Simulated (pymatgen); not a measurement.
# Na₃InF₆: X-ray and neutron lines compared

Na₃InF₆, cubic, space group Fm3̄m (No. 225); a = 8.570 Å (computed by DFT). The two patterns below are simulations from the same structure, for Mo Kα₁ radiation (0.7093 Å) and neutrons of 1.225 Å (without magnetic scattering). The axis Q = 4π sin θ/λ doesn’t depend on the wavelength, so lines of the same planes stand at the same place.

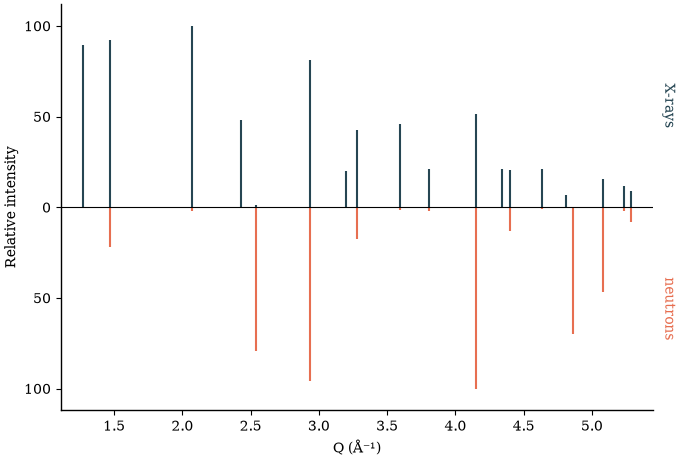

In the range that both cover, (220) (d = 3.030 Å) is the strongest line with X-rays and (440) (d = 1.515 Å) with neutrons. (222) goes from 1 % with X-rays to 79 % with neutrons. (220) goes from 100 % with X-rays to 2 % with neutrons. X-rays scatter from electrons, so In with 49 of them outweighs F with 9, and the atoms' scattering falls off towards high Q. Neutrons scatter from nuclei, without such a fall-off, and with scattering lengths that have nothing to do with the number of electrons: 4.1 fm for In, 3.6 fm for Na and 5.7 fm for F. Both patterns are scaled to their strongest line in the range shown; lines under about 1 % are missing. The structure is taken as given: this run doesn't tell whether it is the form that the compound takes at room conditions.

What the underlying runs cost (pymatgen, Na3InF6), all on 1 thread of Arm Neoverse V2, shared host:

| run | wall time |
| --- | --- |
| X-ray powder pattern | 1.3 s |
| neutron powder pattern | 1.2 s |
